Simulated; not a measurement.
# Band structure of Cs₂NaFeCl₆, by element

Cs₂NaFeCl₆ (space group Fm3̄m, No. 225), a = 10.340 Å. Calculated with the PBE functional and spin–orbit coupling (a plane-wave cutoff of 420 eV and 4 × 4 × 4 k-points). The size of the dots shows how much of each state lies on each element, as shares of the weight projected on atoms.

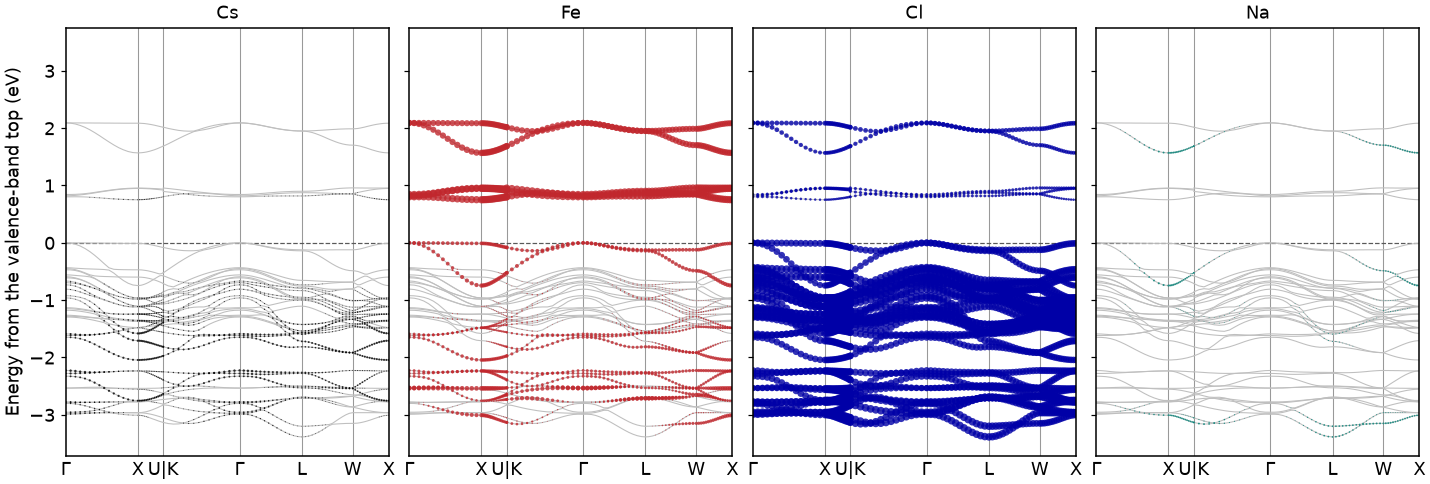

At the valence-band top, at Γ, 77 % of the weight lies on Cl and 23 % on Fe. At the conduction-band bottom, at X, 88 % of the weight lies on Fe, 10 % on Cl and 2 % on Cs. Along this path the valence-band top lies at Γ and the conduction-band bottom at X. The gap between them is 0.75 eV and indirect; the smallest vertical gap is 0.76 eV, at X. PBE as a rule gives too small a gap, so the measured one is probably larger.

Run time: 6.4 min on 4 threads of Intel Xeon Platinum 8581C at 2.10GHz (Emerald Rapids), shared host (SCF, bands and DOS, PBE, spin-orbit, Cs2NaFeCl6, 10 atoms, k-mesh 4×4×4, cutoff 420 eV, dense mesh 8×8×8).
